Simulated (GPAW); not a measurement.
A computed O K-edge spectrum of one site in a crystal of Li, Mn and O, with its zero at a photon energy of about 525.1 eV (LDA puts this hole about 4 eV below PBE, itself good to a few eV). Method: GPAW, LDA + U, full core hole (charged cell) in a small cell, dipole transitions, broadening that rises with energy.

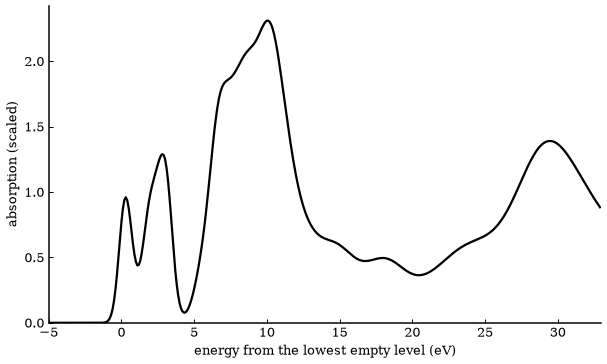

Energy from the lowest empty level; intensity scaled to a mean of 1 over the first 20 eV.

What surroundings does the absorber have?

A K edge sees empty p states; the first features are O p mixed into the empty d states of the Mn neighbours, and the broad ones above probably into the cations' higher empty bands. It is atom 3 of LiMnO2 (C2/m), with 2 Mn at 1.92 Å, 2 Li at 2.09 Å, 1 Li at 2.26 Å and 1 Mn at 2.33 Å (distorted octahedral, site symmetry m). Its main maxima below 24 eV lie at 0.3 eV (0.96), 2.8 eV (1.29) and 10.1 eV (2.31). A near-edge spectrum doesn't fix the structure by itself; it is matched against candidates. The hole lies in one spin channel, while the script sums the empty states of both and takes the lower zero; where the two channels are split, this blurs and shifts the curve. The spins start antiferromagnetically in a simple order, which needn't be the measured one; gap and edge can depend on it. The holes are only 5.0 Å apart, so the shape is probably not converged with cell size; no larger cell was run here. The mesh is coarse (0.44 Å⁻¹ between points), so small maxima may be mesh ripples. The structure is a computed Materials Project entry and may be a hypothetical form.

What the underlying runs cost (GPAW, LDA+U, spin-polarised, LiMnO2, cutoff 500 eV), all on 2 MPI ranks of Arm Neoverse V2, shared host:

| run | atoms | k-mesh | spectrum's k-mesh | empty bands | core hole | wall time |
| --- | --- | --- | --- | --- | --- | --- |
| SCF | 8 | 3×5×5 | – | – | – | 54 s |
| core-level spectrum | 16 | 3×2×2 | 3×3×3 | 110 | FCH | 4.7 min |

[Hosts, paths, dates, database ids (printed as entryN), source tags and the programs' standing remarks are cut or masked in the printed files.]

[Lists of maxima count a maximum above −3 eV only where it reaches 4 % of the highest in the window and stands out from its surroundings by 2 % of it (1.5 % where it reaches 55 %); shoulders and weaker maxima are passed over, and of the rest the first, up to two pre-edge ones and the few strongest are named.]
